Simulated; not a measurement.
**Field-gradient calculation, with input and output: MgCu$_{2}$AgSe$_{2}$O$_{10}$**

The run: field-gradient calculation of MgCu$_{2}$AgSe$_{2}$O$_{10}$ (Cm, 16 atoms in the cell). Method and program: DFT, PBE, plane waves, PAW, no spin polarisation.

The structure derives from a Materials Project entry. Figures and captions count atoms from 1; the log counts them from 0 in places.

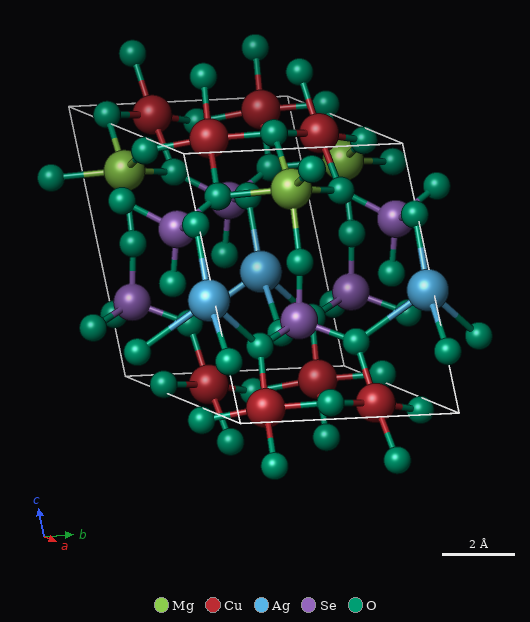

**Figure 1.** The structure (ball-and-stick view of the cell 2 times as large as that of the calculation, set on its symmetry axes, seen slightly off an axis; bonded neighbours outside the cell are drawn too).

Input:
```yaml
crystal:
  lattice:
    - [4.9903128762, -3.2283661189, 0.0]
    - [4.9903128762, 3.2283661189, 0.0]
    - [-4.9153918316, 0.0, 6.9541310904]
  atoms:
    - { symbol: Mg, position: [0.40183475, 0.40183475, 0.83257568] }
    - { symbol: Cu, position: [0.99904632, 0.50097135, 0.00340359] }
    - { symbol: Cu, position: [0.50097135, 0.99904632, 0.00340359] }
    - { symbol: Ag, position: [0.94773969, 0.94773969, 0.44667158] }
    - { symbol: Se, position: [0.21384688, 0.21384688, 0.31201696] }
    - { symbol: Se, position: [0.78578358, 0.78578358, 0.68264893] }
    - { symbol: O, position: [0.01593708, 0.01593708, 0.23190764] }
    - { symbol: O, position: [0.97534584, 0.97534584, 0.73236463] }
    - { symbol: O, position: [0.33822989, 0.33822989, 0.55055849] }
    - { symbol: O, position: [0.63635937, 0.63635937, 0.45493486] }
    - { symbol: O, position: [0.47246815, 0.03288998, 0.23196358] }
    - { symbol: O, position: [0.03288998, 0.47246815, 0.23196358] }
    - { symbol: O, position: [0.56061349, 0.99934865, 0.79503457] }
    - { symbol: O, position: [0.99934865, 0.56061349, 0.79503457] }
    - { symbol: O, position: [0.34890795, 0.34890795, 0.03078838] }
    - { symbol: O, position: [0.63770646, 0.63770646, 0.94798316] }
kpoints:
  mp_grid: { grid: [7, 7, 5] }
scf:
  occupations: { method: fermi_dirac, width: 0.05 }
hamiltonian:
  xc: pbe
  pseudopotentials: { kind: paw }
output:
  forces: true
  stress: true
  populations: true
  efg:
    quadrupole_moments_barn: { Mg: 0.1994, Cu: -0.22, O: -0.02558 }
    contact_densities: true
basis:
  ecutwfc: "29.4 Ry"
```

Run as:
```bash
dft run input.yaml --threads 1 --pin off --max-ram 3072MiB --backend cpu --events-out ev --progress --plain --runs-dir out
```

The program's output:
```
Warning: basis.ecutwfc = 400.00737781602356 eV is below the records' recommended 420 eV, and the density's cutoff is lower with it unless basis.ecutrho_ratio is high enough to keep the records' density cutoff: compare with a run at a higher cutoff
Ag: output.efg is read without spin–orbit coupling, which moves field gradients at and beside such atoms by some per cent and up to a factor of two; PAW files take it under magnetization.noncollinear and magnetization.spin_orbit
Engine: dft, aarch64-unknown-linux-gnu
Pseudopotentials: kind: paw
Pseudopotential: Mg, paw, valence charge 10, recommended cutoff 420 eV (normal), Mg.paw
Pseudopotential: Cu, paw, valence charge 19, recommended cutoff 420 eV (normal), Cu.paw
Pseudopotential: Ag, paw, valence charge 19, recommended cutoff 420 eV (normal), Ag.paw
Pseudopotential: Se, paw, valence charge 16, recommended cutoff 420 eV (normal), Se.paw
Pseudopotential: O, paw, valence charge 6, recommended cutoff 420 eV (normal), O.paw
Functional definition: PBE
  parameter kappa = 0.804
  parameter beta = 0.06672455060314922
  exchange = pbe_x(kappa = kappa, mu = beta*pi^2/3)
  correlation = pbe_c(beta = beta)
Crystal: 16 atoms, lattice volume = 224.070 Å³
Basis set: ecut = 400.00737781602356 eV, 4091 PW (Γ), exchange–correlation on 80×80×120 points (8 copies of the dense FFT grid, shifted against one another)
Bands: 96, of which v1, the nominal top of the filled ones, is band 80 counted from 1 (79 counted from 0)
Symmetry: 2 space group operations
Space group: Cm (ITA 8), of the structure as read, at distance tolerance 6.1e-5 Å
k-points: 72 of 245 (time reversal used)
Non-local potential: Mg, projectors of the file, l = 0: 3, l = 1: 2, l = 2: 1
Non-local potential: Cu, projectors of the file, l = 0: 3, l = 1: 2, l = 2: 3, l = 3: 1
Non-local potential: Ag, projectors of the file, l = 0: 3, l = 1: 2, l = 2: 2, l = 3: 1
Non-local potential: Se, projectors of the file, l = 0: 2, l = 1: 2, l = 2: 3, l = 3: 1
Non-local potential: O, projectors of the file, l = 0: 2, l = 1: 2, l = 2: 1
PAW form: soft (Blöchl's): semilocal exchange-correlation on the pseudo side does not see the compensation charge
PAW one-centre angular grid: Mg, 110 points (default); XC on 64 Gauss nodes
PAW one-centre angular grid: Cu, 590 points (default); XC on 64 Gauss nodes
PAW one-centre angular grid: Ag, 590 points (default); XC on 64 Gauss nodes
PAW one-centre angular grid: Se, 590 points (default); XC on 64 Gauss nodes
PAW one-centre angular grid: O, 110 points (default); XC on 64 Gauss nodes
Initial density: superposition of atomic densities (neutral atoms: chi_scale 0, normalization atom), corrected by the library's trained network
Initial wavefunctions: pseudopotential atomic-orbital guess
Functional: x = pbe(κ = 0.804, μ = 0.2195149727645171), c = pbe(β = 0.06672455060314922)
SCF iter   1: F=—  HF=-39364.401008 eV  |F-HF|=—  |Δ(HF+E_count)|=         —  Δρ=7.50e-3  dr2=1.04e-1  ethr=1.77e-3  ⟨swp⟩=6.0  Hψ=26222  notcnv=0  defer=244
preconditioner: auto → LDOS  [metal: Δε(μ)=0.005 eV  Ē_g=12.171 eV  σ=0.050 eV  W_gap=0.03  n_scr=74 (ndim 8)  ℏωp=25.7 eV  f_vac=0.186  D(μ)=7.54/eV (n_scr^D=48)  β→1.0]
SCF iter   2: F=—  HF=-39364.391102 eV  |F-HF|=—  |Δ(HF+E_count)|=   9.91e-3  Δρ=4.38e-3  dr2=3.73e-2  ethr=6.56e-5  ⟨swp⟩=2.0  Hψ=12424  notcnv=0  defer=614
SCF iter   3: F=—  HF=-39364.390657 eV  |F-HF|=—  |Δ(HF+E_count)|=   4.45e-4  Δρ=4.24e-3  dr2=3.22e-2  ethr=2.35e-5  ⟨swp⟩=2.0  Hψ=9994  notcnv=0  defer=614
SCF iter   4: F=—  HF=-39364.386527 eV  |F-HF|=—  |Δ(HF+E_count)|=   4.13e-3  Δρ=2.10e-3  dr2=8.70e-3  ethr=2.02e-5  ⟨swp⟩=2.4  Hψ=9239  notcnv=0  defer=614
SCF iter   5: F=—  HF=-39364.386605 eV  |F-HF|=—  |Δ(HF+E_count)|=   7.81e-5  Δρ=1.42e-3  dr2=3.18e-3  ethr=5.47e-6  ⟨swp⟩=2.0  Hψ=9216  notcnv=0  defer=614
SCF iter   6: F=—  HF=-39364.386361 eV  |F-HF|=—  |Δ(HF+E_count)|=   2.44e-4  Δρ=5.60e-4  dr2=6.64e-4  ethr=2.00e-6  ⟨swp⟩=2.0  Hψ=8655  notcnv=0  defer=614
SCF iter   7: F=—  HF=-39364.386380 eV  |F-HF|=—  |Δ(HF+E_count)|=   1.87e-5  Δρ=4.76e-4  dr2=4.20e-4  ethr=4.17e-7  ⟨swp⟩=2.5  Hψ=10032  notcnv=0  defer=614
SCF iter   8: F=—  HF=-39364.386328 eV  |F-HF|=—  |Δ(HF+E_count)|=   5.21e-5  Δρ=1.39e-4  dr2=5.55e-5  ethr=2.64e-7  ⟨swp⟩=2.1  Hψ=9007  notcnv=0  defer=614
SCF iter   9: F=—  HF=-39364.386501 eV  |F-HF|=—  |Δ(HF+E_count)|=   1.73e-4  Δρ=6.22e-5  dr2=9.51e-6  ethr=3.49e-8  ⟨swp⟩=2.6  Hψ=10383  notcnv=0  defer=614
SCF iter  10: F=—  HF=-39364.386500 eV  |F-HF|=—  |Δ(HF+E_count)|=   1.15e-6  Δρ=2.51e-5  dr2=1.51e-6  ethr=5.98e-9  ⟨swp⟩=2.1  Hψ=9592  notcnv=0  defer=614
SCF iter  11: F=—  HF=-39364.386500 eV  |F-HF|=—  |Δ(HF+E_count)|=   2.60e-8  Δρ=1.10e-5  dr2=2.10e-7  ethr=9.50e-10  ⟨swp⟩=2.0  Hψ=9316  notcnv=0  defer=614
SCF iter  12: F=-39364.386500 eV  HF=-39364.386500 eV  |F-HF|=5.93e-8  |Δ(HF+E_count)|=   1.78e-8  Δρ=5.76e-6  dr2=6.31e-8  ethr=6.29e-11  ⟨swp⟩=9.4  Hψ=30050  notcnv=0
SCF 1 converged in 12 iterations: F = -39364.386500 eV  dr2 = 6.31e-8
  greatest PAW one-centre occupation: 1.000 electrons in one spin orbital (limit 2), on the Cu atom at site 2 (counted from 0), in its partial waves of l = 0
```

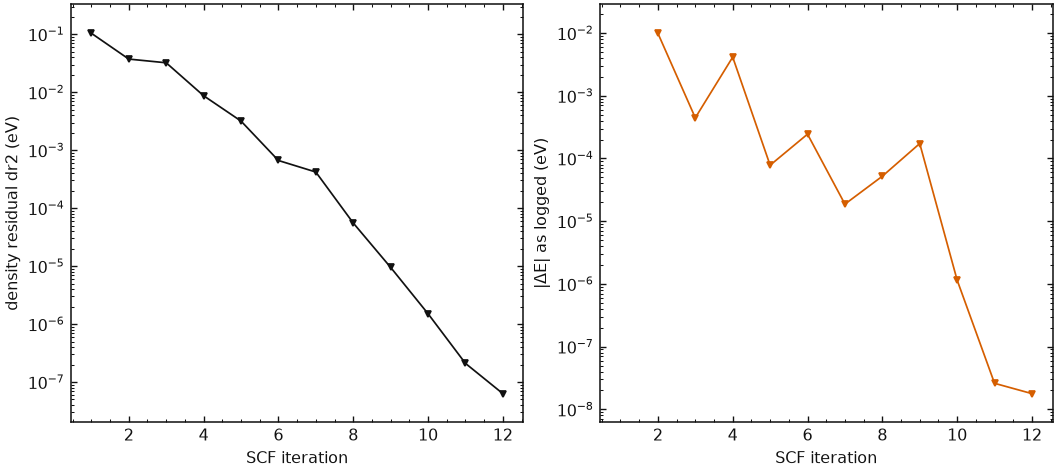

**Figure 2.** Convergence of the self-consistent field: density residual dr2 and size of the energy change against the SCF iteration. The residual falls at every step.

```
SCF converged after 12 iterations
Free energy (F): -39364.386500 eV
Harris-Foulkes:  -39364.386500 eV  (|F-HF|=5.93e-8)
Internal energy: -39364.328630 eV  (E = F + TS)
E sigma→0 (E₀):  -39364.357565 eV
Entropy (-TS):   -0.057870 eV (-3.617 meV/atom)
Fermi energy:    6.116908 eV
--- Per-component energies (eV) ---
  E_band       = -2951.772967
  E_kinetic    = 3171.212656
  E_local      = -26298.183974  (includes V_loc(G=0)·N_el)
  E_nonlocal   = 260.670509
  E_hartree    = 11404.559511
  E_xc         = -1326.826422
  E_vxc        = -1625.100929  (∫ρ·V_xc dr)
  E_paw        = -12928.763557  (= ΣΔE_a)
  E_vpaw       = -1269.533815  (= ΣTr[D̂ρ^β])
  E_aug_tail   = 0.024634  (compensation charges beyond the density's cutoff)
  E_ewald      = -13647.021987
  E_smearing   = -0.057870  (= −TS)
  E_closure    = 0.000000  (closes the sum)
  Σ components = -39364.386500   (vs F -39364.386500, Δ=0.00e0)
--- Forces (eV/Å), atoms counted from 1 ---
  atom   1  Mg    -0.00348931    -0.00000000     0.02606990
  atom   2  Cu     0.00118307     0.00237047    -0.03405863
  atom   3  Cu     0.00118307    -0.00237047    -0.03405863
  atom   4  Ag     0.01774590    -0.00000000    -0.00904611
  atom   5  Se    -0.05922592     0.00000000     0.07697373
  atom   6  Se     0.04998827    -0.00000000    -0.13911020
  atom   7  O      0.16841140     0.00000000     0.08928836
  atom   8  O     -0.18385990    -0.00000000    -0.11697863
  atom   9  O     -0.02095948    -0.00000000    -0.23315534
  atom  10  O      0.03560626     0.00000000     0.32548386
  atom  11  O     -0.07303032     0.14498291     0.02228000
  atom  12  O     -0.07303032    -0.14498291     0.02228000
  atom  13  O      0.05666507    -0.14328570    -0.02761344
  atom  14  O      0.05666507     0.14328570    -0.02761344
  atom  15  O     -0.04163025    -0.00000000    -0.01578736
  atom  16  O      0.06774922     0.00000000     0.07509933
  max |Σ_I F_I| component: 5.34e-5 eV/Å
--- Stress (GPa, compression-positive) ---
       -0.420656       0.000000       0.078425
        0.000000      -0.571303      -0.000000
        0.078426      -0.000000      -0.555638
  P = ⅓ Tr σ = -0.5159 GPa (-5.159 kbar)
--- PAW observables at the nuclei: V_zz in 10²¹ V/m², potentials from the cell's mean, atoms counted from 1 ---
  atom   1  Mg V_zz =    -1.943641   η = 0.6523   by run symmetry: allowed   C_q = -9.3712 MHz
            electrostatic potential = -1101.403458 V   contact ρ = 7796.268916 e/Å³
  atom   2  Cu V_zz =    -9.393996   η = 0.0859   by run symmetry: allowed   C_q = +49.9721 MHz
            electrostatic potential = -3751.366215 V   contact ρ = 147553.088090 e/Å³
  atom   3  Cu V_zz =    -9.393996   η = 0.0859   by run symmetry: allowed   C_q = +49.9721 MHz
            electrostatic potential = -3751.366215 V   contact ρ = 147553.088090 e/Å³
  atom   4  Ag V_zz =    -7.811946   η = 0.4278   by run symmetry: allowed
            electrostatic potential = -7473.124330 V   contact ρ = 948339.341613 e/Å³
  atom   5  Se V_zz =    +4.234574   η = 0.5593   by run symmetry: allowed
            electrostatic potential = -4703.273489 V   contact ρ = 262861.012387 e/Å³
  atom   6  Se V_zz =    -8.545297   η = 0.5625   by run symmetry: allowed
            electrostatic potential = -4703.270767 V   contact ρ = 262860.958058 e/Å³
  atom   7  O  V_zz =   +17.806387   η = 0.2046   by run symmetry: allowed   C_q = -11.0136 MHz
            electrostatic potential = -620.230785 V   contact ρ = 2160.985259 e/Å³
  atom   8  O  V_zz =   +16.768431   η = 0.2138   by run symmetry: allowed   C_q = -10.3716 MHz
            electrostatic potential = -620.086215 V   contact ρ = 2161.285100 e/Å³
  atom   9  O  V_zz =   +17.462689   η = 0.0935   by run symmetry: allowed   C_q = -10.8011 MHz
            electrostatic potential = -620.257268 V   contact ρ = 2159.307889 e/Å³
  atom  10  O  V_zz =   +18.372933   η = 0.0339   by run symmetry: allowed   C_q = -11.3641 MHz
            electrostatic potential = -620.547048 V   contact ρ = 2162.727723 e/Å³
  atom  11  O  V_zz =   +17.571549   η = 0.6443   by run symmetry: allowed   C_q = -10.8684 MHz
            electrostatic potential = -619.822046 V   contact ρ = 2160.780950 e/Å³
  atom  12  O  V_zz =   +17.571549   η = 0.6443   by run symmetry: allowed   C_q = -10.8684 MHz
            electrostatic potential = -619.822046 V   contact ρ = 2160.780950 e/Å³
  atom  13  O  V_zz =   +16.894656   η = 0.4993   by run symmetry: allowed   C_q = -10.4497 MHz
            electrostatic potential = -619.587278 V   contact ρ = 2159.356058 e/Å³
  atom  14  O  V_zz =   +16.894656   η = 0.4993   by run symmetry: allowed   C_q = -10.4497 MHz
            electrostatic potential = -619.587278 V   contact ρ = 2159.356058 e/Å³
  atom  15  O  V_zz =   -12.165259   η = 0.9654   by run symmetry: allowed   C_q = +7.5245 MHz
            electrostatic potential = -621.090670 V   contact ρ = 2158.354166 e/Å³
  atom  16  O  V_zz =   -12.694671   η = 0.6689   by run symmetry: allowed   C_q = +7.8519 MHz
            electrostatic potential = -621.218150 V   contact ρ = 2156.862546 e/Å³
--- Band table (eV; the first three rows and the last of 72) ---
  k-point 0: bands = ["-106.7011", "-106.7010", "-83.4185", "-67.9110", "-64.4708", "-64.4678", "-64.1723", "-64.1719", "-63.5203", "-63.5197", "-46.9782", "-46.9610", "-46.9336", "-45.1438", "-45.1425", "-45.1057", "-45.0994", "-45.0880", "-45.0724", "-45.0674", "-45.0616", "-45.0502", "-45.0317", "-34.7124", "-34.6682", "-34.6314", "-16.2605", "-16.0659", "-13.3778", "-13.0635", "-13.0539", "-12.9385", "-12.8432", "-12.7974", "-11.2782", "-10.8538", "-5.4064", "-5.1654", "-2.0021", "-1.1739", "-1.1273", "-0.9111", "-0.4935", "-0.3671", "0.3928", "0.6792", "1.4210", "1.4476", "1.6404", "1.6948", "1.9483", "2.1180", "2.1672", "2.5730", "2.5887", "2.7329", "2.7388", "3.0907", "3.1608", "3.4005", "3.4142", "3.4845", "3.6164", "3.7014", "3.8002", "3.8103", "4.0262", "4.1253", "4.2158", "4.2409", "4.3501", "4.4380", "4.4454", "4.5519", "4.7655", "4.8145", "4.8801", "5.5512", "5.7611", "6.0898", "6.6116", "7.4433", "8.3930", "10.2663", "11.1920", "11.4390", "11.6656", "11.8223", "11.9364", "12.1795", "12.5428", "13.4884", "13.9871", "14.1898", "14.5752", "15.3008"]
  k-point 1: bands = ["-106.7011", "-106.7010", "-83.4185", "-67.9110", "-64.4708", "-64.4678", "-64.1723", "-64.1719", "-63.5203", "-63.5197", "-46.9782", "-46.9610", "-46.9336", "-45.1438", "-45.1425", "-45.1057", "-45.0994", "-45.0880", "-45.0724", "-45.0674", "-45.0616", "-45.0502", "-45.0317", "-34.7124", "-34.6682", "-34.6314", "-16.2534", "-16.0734", "-13.3774", "-13.0762", "-13.0544", "-12.9310", "-12.8421", "-12.7966", "-11.2715", "-10.8523", "-5.3944", "-5.1989", "-1.9662", "-1.2200", "-1.1296", "-0.8676", "-0.5300", "-0.3349", "0.3930", "0.7257", "1.4208", "1.4405", "1.5769", "1.7683", "1.9284", "2.1149", "2.1908", "2.4920", "2.5766", "2.7056", "2.8485", "3.0398", "3.1657", "3.3818", "3.4077", "3.5157", "3.5348", "3.7524", "3.7900", "3.8214", "3.9863", "4.1174", "4.2201", "4.2304", "4.3854", "4.4544", "4.4694", "4.5675", "4.7246", "4.7742", "4.8826", "5.5155", "5.7790", "6.0817", "6.5908", "7.5984", "8.4196", "10.3238", "11.1638", "11.4507", "11.6604", "11.7956", "11.8585", "12.1848", "12.5371", "13.5543", "14.0468", "14.1886", "14.4913", "15.1466"]
  k-point 2: bands = ["-106.7011", "-106.7010", "-83.4185", "-67.9110", "-64.4708", "-64.4678", "-64.1723", "-64.1719", "-63.5203", "-63.5197", "-46.9782", "-46.9610", "-46.9336", "-45.1438", "-45.1425", "-45.1057", "-45.0994", "-45.0880", "-45.0724", "-45.0674", "-45.0616", "-45.0502", "-45.0317", "-34.7124", "-34.6682", "-34.6314", "-16.2403", "-16.0869", "-13.3769", "-13.0940", "-13.0551", "-12.9216", "-12.8402", "-12.7955", "-11.2608", "-10.8499", "-5.3546", "-5.2731", "-1.8967", "-1.3061", "-1.1257", "-0.7901", "-0.5985", "-0.2856", "0.3932", "0.8015", "1.4220", "1.4559", "1.4987", "1.8784", "1.9022", "2.0506", "2.2433", "2.3765", "2.6245", "2.6554", "2.9324", "3.0040", "3.1882", "3.2972", "3.3809", "3.4511", "3.5902", "3.7301", "3.7687", "3.8943", "3.9193", "4.1409", "4.1791", "4.2224", "4.4385", "4.4528", "4.5445", "4.5793", "4.6955", "4.7332", "4.8774", "5.4520", "5.7948", "6.0618", "6.5559", "7.8943", "8.4191", "10.4207", "11.1074", "11.4425", "11.6532", "11.7521", "11.7906", "12.2368", "12.4472", "13.6733", "14.0250", "14.1797", "14.5179", "15.0977"]
  k-point 71: bands = ["-106.7011", "-106.7010", "-83.4185", "-67.9110", "-64.4707", "-64.4680", "-64.1723", "-64.1719", "-63.5203", "-63.5197", "-46.9782", "-46.9610", "-46.9336", "-45.1438", "-45.1425", "-45.1057", "-45.0994", "-45.0880", "-45.0724", "-45.0674", "-45.0616", "-45.0502", "-45.0317", "-34.7124", "-34.6682", "-34.6314", "-16.2207", "-16.0704", "-13.3992", "-13.1305", "-13.0495", "-12.9353", "-12.8669", "-12.8113", "-11.1827", "-10.9352", "-5.1710", "-5.1065", "-1.8065", "-1.3296", "-1.0689", "-0.8546", "-0.8116", "-0.2070", "0.3702", "0.7834", "1.3519", "1.6550", "1.6912", "1.8123", "1.8964", "2.0130", "2.2176", "2.3692", "2.5640", "2.6690", "2.7429", "2.8605", "2.9661", "3.0961", "3.1943", "3.4017", "3.4703", "3.7693", "3.7956", "3.8474", "3.9139", "4.0873", "4.1528", "4.2418", "4.3174", "4.3733", "4.4892", "4.5697", "4.5959", "4.8937", "4.9951", "5.2184", "5.8024", "6.2915", "6.5830", "8.6403", "8.9165", "10.2908", "11.1334", "11.7866", "11.8646", "12.0451", "12.2975", "12.4132", "12.6959", "13.3830", "13.8191", "14.0024", "14.2823", "14.9527"]
--- Löwdin populations: 16 sites ---
  site symbol       q [e]
     0     Mg      8.3901
     1     Cu     17.7769
     2     Cu     17.7769
     3     Ag     18.2826
     4     Se     13.7809
     5     Se     13.8099
     6      O      6.7760
     7      O      6.7762
     8      O      6.8394
     9      O      6.6760
    10      O      6.7392
    11      O      6.7392
    12      O      6.8366
    13      O      6.8366
    14      O      6.9114
    15      O      7.0092
  spilling = 0.006559 (of n_electrons = 159.000000)
```

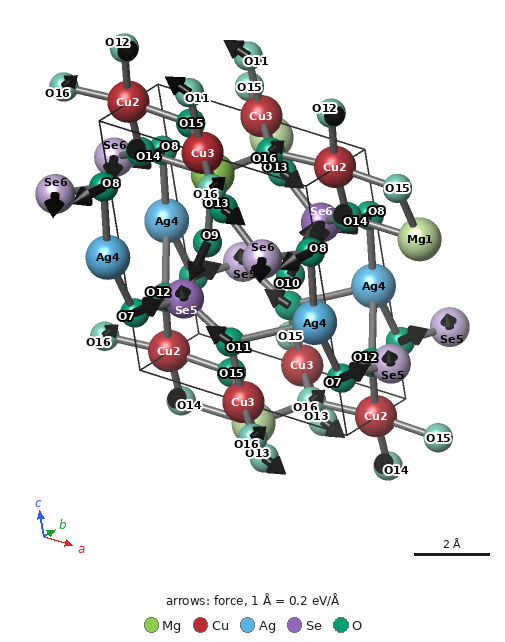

**Figure 3.** Forces on the atoms as black arrows (ball-and-stick view of the cell of the calculation, seen slightly off an axis; neighbours outside the cell are drawn fainter; atoms are numbered from 1 in the order of the input); the smallest are left out. The largest act on O10 (0.33 eV/Å); O9 (0.23 eV/Å); O8 (0.22 eV/Å); O7 (0.19 eV/Å), among others. The geometry is not a stationary point of this energy.

Key numbers:

```json
{"quantity": "outcome", "value": "converged"}
{"quantity": "space group (tolerance 0.01 Å)", "value": "Cm (8)"}
{"quantity": "electrons treated", "value": "159"}
{"quantity": "free energy", "value": "−39364.3865 eV"}
{"quantity": "Fermi energy", "value": "6.117 eV"}
{"quantity": "pressure", "value": "−0.52 GPa"}
{"quantity": "field gradient V_zz (10²¹ V/m²)", "value": "Mg −1.94, Cu −9.39, Cu −9.39, Ag −7.81, Se 4.23, Se −8.55, O 17.81, O 16.77 (the first 8 of 16 sites)"}
{"quantity": "largest force (length of the vector)", "value": "0.327 eV/Å"}
{"quantity": "hardware", "value": "1 thread of Arm Neoverse V2, 128 GiB of memory available, shared host"}
{"quantity": "wall time", "value": "4.3 min"}
{"quantity": "peak memory", "value": "1.2 GiB"}
```

Settings chosen away from the usual ones: basis.ecutwfc = "29.4 Ry". The program warns: the cutoff is below the recommended one; the field gradients leave out spin–orbit coupling. The run has no spin polarisation, so a magnetic state may lie lower.
